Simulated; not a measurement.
Single-point calculation of SiNH₄Te (charge +1)

- system: SiNH₄Te, charge +1
- method: RKS wB97M-V/def2-TZVPP

The geometry comes from this level: PBE0-D4/def2-TZVP.

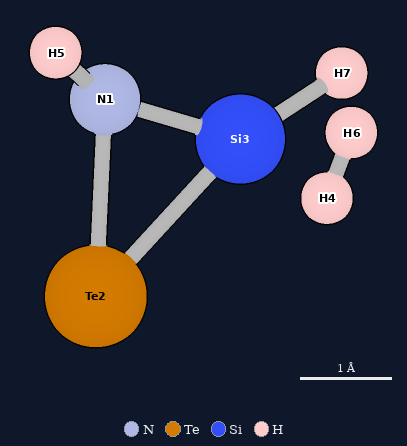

Fig. 1: The structure (ball-and-stick view, seen at a tilt; atoms are numbered from 1 in the order of the input). Bond lengths as drawn: H–H 0.77 Å, H–N 1.01 Å, H–Si 1.47 Å, N–Si 1.63 Å, N–Te 2.20 Å and Si–Te 2.37 Å.

### The input
```yaml
crystal:
  periodic: [false, false, false]
  atoms:
    - {symbol: N, position_ang: [-0.713529, 0.079138, -0.407798]}
    - {symbol: Te, position_ang: [-1.027174, -1.411045, 1.175848]}
    - {symbol: Si, position_ang: [0.781515, -0.329001, 0.092030]}
    - {symbol: H, position_ang: [1.159778, 0.760640, 1.750351]}
    - {symbol: H, position_ang: [-1.347080, 0.838477, -0.607230]}
    - {symbol: H, position_ang: [1.506361, 1.240327, 1.250425]}
    - {symbol: H, position_ang: [2.112312, -0.239396, -0.530897]}
basis:
  gaussian: {orbitals: def2-TZVPP}
total_charge: 1
hamiltonian: {xc: {name: wB97M-V}}
```

Launched with:
```bash
dft run in.yaml --threads 2 --pin off --events-out ev --progress --plain --max-ram 4352MiB
```

### Output
```
Functional definition: wB97M-V
  name "wB97M-V"
  cite "Mardirossian & Head-Gordon, J. Chem. Phys. 144, 214110 (2016) doi:10.1063/1.4952647"
  cite "Becke, J. Chem. Phys. 107, 8554 (1997) doi:10.1063/1.475007"
  cite "Vydrov & Van Voorhis, J. Chem. Phys. 133, 244103 (2010) doi:10.1063/1.3521275"
  # Of w^i u^j: cxij and so on, Table III.
  parameter omega = 0.3/bohr
  parameter cx = 0.15
  parameter cx01 = 1.007
  parameter cx10 = 0.259
  parameter css00 = 0.443
  parameter css04 = -1.437
  parameter css10 = -4.535
  parameter css20 = -3.390
  parameter css43 = 4.278
  parameter cos00 = 1.000
  parameter cos10 = 1.358
  parameter cos20 = 2.924
  parameter cos21 = -8.812
  parameter cos60 = -1.390
  parameter cos61 = 9.142
  parameter b = 6.0
  parameter c = 0.01
  gx(w, u) = 1 - cx + cx01*u + cx10*w
  gss(w, u) = css00 + css04*u^4 + css10*w + css20*w^2 + css43*w^4*u^3
  gos(w, u) = cos00 + cos10*w + (cos20 + cos21*u)*w^2 + (cos60 + cos61*u)*w^6
  exchange = spin_sum(e_x_unif_sr(omega)*gx(b97_w, b97_u_x)) + cx*exact_x_sr(omega) + exact_x_lr(omega)
  correlation = spin_sum(e_c_pw_mod_same_spin*gss(b97_w, b97_u_same))
      + integral(e_c_pw_mod_opposite_spin*gos(b97_w_opposite, b97_u_opposite)) + vv10(b, c)
1093 factors; their error is unknown
246 factors; integrals over basis functions are off by at most 3.4e-5 eV
mean field evaluation 1: about -16702.3678 eV, gradient 8.3e1 eV
mean field evaluation 2: about -16676.9893 eV, gradient 1.2e2 eV
mean field evaluation 4: about -16715.4568 eV, gradient 4.7e0 eV
mean field evaluation 8: about -16715.4973 eV, gradient 1.8e-1 eV
mean field evaluation 16: about -16715.5343 eV, gradient 1.1e-3 eV
mean field -16715.53425969 eV, -614.2845538476 hartree, gradient 2.4e-5 eV, S^2 0.000000; 0 other end points of the search recorded, 0 dependent functions left out
reference -16715.53430614 eV, -614.2845555547 hartree; 24, 24 occupied and 155, 155 virtual orbitals, 1093 factors
Total energy: -16715.53430614 eV, -614.2845555547 hartree
```

### Results in brief

- outcome: converged
- total energy: −16715.5343 eV
- SCF solution under orbital rotations: stable
- hardware: 2 threads of Arm Neoverse V2, 23 GiB of memory available, shared host
- wall time: 8.5 s (CPU time 17 s)
- peak memory: 0.38 GiB
